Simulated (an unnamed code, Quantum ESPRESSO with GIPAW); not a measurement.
# ¹⁷O MAS NMR of ZnC₂O₄ at two fields

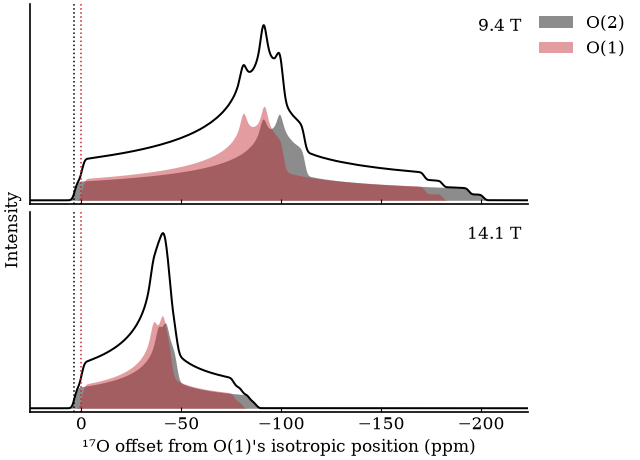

ZnC₂O₄ in the monoclinic space group P2₁/c. Shieldings were computed by the GIPAW method with PBEsol in Quantum ESPRESSO, after the atoms had been relaxed in the given cell. The field gradients at the nuclei come from a PBEsol calculation by the unnamed code on the same atoms. ¹⁷O has spin 5/2. Drawn is its central transition under fast spinning, to second order in the quadrupolar coupling, with 2.6 ppm of broadening; dotted lines mark the isotropic shifts.

| site | neighbours | atoms in the computed cell | offset (ppm) | C_Q (MHz) | η |
| --- | --- | --- | --- | --- | --- |
| O(2) | one C and one Zn at 1.26 to 1.97 Å | 4 | 3.5 | 5.94 | 0.92 |
| O(1) | one C and one Zn at 1.27 to 2.17 Å | 4 | 0.0 | 5.61 | 0.88 |

The steps and horns of the line aren't separate sites; they belong to crystallites turned differently against the field. The second-order effect pulls the line to the right of its isotropic position, the centre of gravity of O(2) by 91.9 ppm at 9.4 T and by 40.9 ppm at 14.1 T. In ppm it falls with the square of the field, so the width shrinks by the same factor, 2.2. The run says nothing on whether this crystal structure is the stable one.

Wall times in the study that this comes from, which may hold more runs than are used here (PBEsol, ZnC2O4, 14 atoms, k-mesh 5×4×4), on shared hosts:

| program | run | cutoff | hardware | wall time |
| --- | --- | --- | --- | --- |
| unnamed code | SCF and fields at the nuclei | 420 eV | 4 threads of Intel Xeon Platinum 8259CL at 2.50GHz (Skylake/Cascade Lake) | 3.8 s |

Each time is that of one step. Some steps read the files of earlier runs, which need not all be listed here.

[This study's Quantum ESPRESSO runs used a patched development version (8.0dev).]
